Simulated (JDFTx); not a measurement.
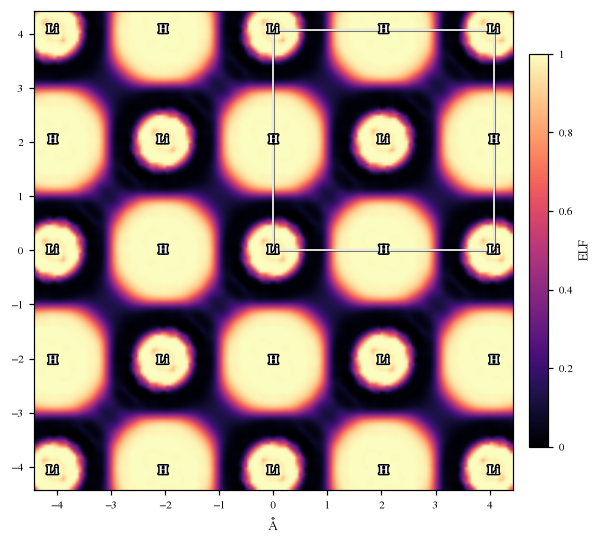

LiH. ELF on the (100) plane of the conventional cell.

Space group Fm-3m.

Computed with Kohn-Sham DFT of a periodic cell, PBE, PseudoDojo-SR-PBE-0.5-standard (JDFTx).

The calculation's input:

```
lattice \
    0.0000000000     3.8488996843     3.8488996843 \
    3.8488996843     0.0000000000     3.8488996843 \
    3.8488996843     3.8488996843     0.0000000000
coords-type Lattice
ion Li     0.0000000000     0.0000000000     0.0000000000 1
ion H      0.5000000000     0.5000000000     0.5000000000 1

ion-species pseudo/Li.upf
ion-species pseudo/H.upf
elec-cutoff 37
elec-ex-corr gga-PBE
kpoint-folding 11 11 11
elec-smearing Fermi 0.0018374661
elec-n-bands 7
electronic-SCF nIterations 100 energyDiffThreshold 1e-08
electronic-minimize nIterations 30 energyDiffThreshold 1e-7
forces-output-coords Cartesian

dump-name run.$VAR
dump End Ecomponents EigStats BandEigs Kpoints Forces Stress ElecDensity Dtot KEdensity
```

Run with:

```sh
jdftx -c 1 -i LiH.in -o LiH.out
```

Below, planes, directions and counts refer to the conventional cell (a = 4.07 Å, b = 4.07 Å, c = 4.07 Å, α = 90.00°, β = 90.00°, γ = 90.00°).

Interpret the plot.

The plane passes through Li and H nuclei. Li–H (2.04 Å): the ELF climbs to about 1 towards the hydrogen: a hydride-like H with a filled shell, bound largely ionically.

Does the calculation make it a metal, or give it a gap?

It is gapped, with a Kohn–Sham gap of 3.2 eV on the k-point mesh, an upper bound to the gap of this method.

Time and hardware: the PBE equation of state behind this (2 atoms in its input) took 9.7 s of wall time on one thread of Arm Neoverse V1. The host was shared with other jobs, which can slow a run.
